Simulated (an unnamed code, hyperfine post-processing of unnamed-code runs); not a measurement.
# LiCoBO3: isotropic lines and sites in a paramagnetic 7Li spectrum

Calculated values: DFT, PBEsol+U, plane-wave PAW, default files (PAW set soft_2), collinear spin, scalar-relativistic (unnamed code), contact and point-dipole shifts scaled to 298 K with Θ = 0 K (a pure Curie law); spin-only moments, above the ordering temperature.

```
Co O B Li
1.0
     8.23341    0.00000    0.00000
     0.00000    3.11612    0.00000
    -4.11635    0.00000    7.13280
Co O B Li
3 9 3 3
Direct
  0.79576 0.00000 0.98880
  0.19306 0.00000 0.70430
  0.51128 0.00000 0.30699
  0.28050 0.00000 0.52679
  0.97316 0.00000 0.25371
  0.24631 0.00000 0.21948
  0.93886 0.00000 0.86023
  0.63972 0.00000 0.57859
  0.92143 0.00000 0.56114
  0.61130 0.50000 0.91686
  0.30559 0.50000 0.88874
  0.58312 0.50000 0.19437
  0.16667 0.00000 0.33333
  0.50000 0.50000 0.00000
  0.83333 0.00000 0.66666
  0.87898 0.50000 0.36580
  0.48685 0.50000 0.62106
  0.13424 0.50000 0.01314
```

7Li MAS at 9.4 T (155.6 MHz), 60 kHz, 298 K; contact and dipolar shift alone, no orbital or quadrupolar part; lines under 1.5 % of the strongest are left out. Lines of the NMR spectrum (strongest = 100):

```csv
position (ppm),intensity
-840.2,3.1
-454.5,39
-68.7,100
317.0,21
702.7,10
```

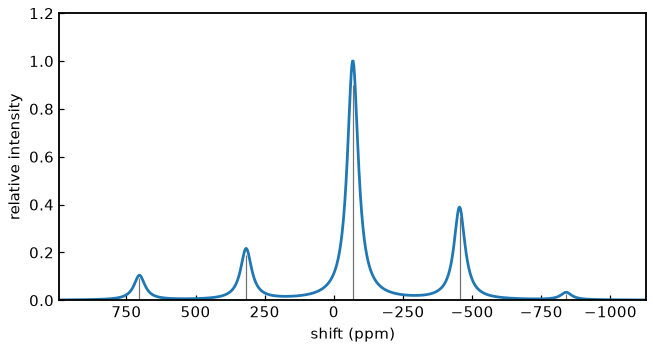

The NMR spectrum, broadened with Lorentzians of width 48 ppm; bars mark the lines.

Q: Find the isotropic shifts among the lines and assign them to the Li sites.

Sidebands are spaced by 386 ppm (the spinning rate over the resonance of 155.6 MHz). An isotropic line need not be the tallest: it is the area-weighted centre of its own family of sidebands, and the one that stays put when the rate is changed. Isotropic shifts: -69 ppm for atom 16 and the 2 atoms equivalent to it (6 Co through links of 99 to 105° (6)), reduced anisotropy 748 ppm.

Run time: 98 s on 4 threads of Arm Neoverse V1, shared host (unnamed code, SCF and fields at the nuclei, PBEsol+U, spin-polarised, LiCoBO3, 18 atoms, k-mesh 4×8×4, cutoff 420 eV).

[Logs are printed without paths, hosts, clocks, repeated set-up lines and the standing remarks that a program may print on its own settings, such as how far it seeks lower states.]

[Hosts, paths, dates, database ids (printed as entryN), source tags and the programs' standing remarks are cut or masked in the printed files.]
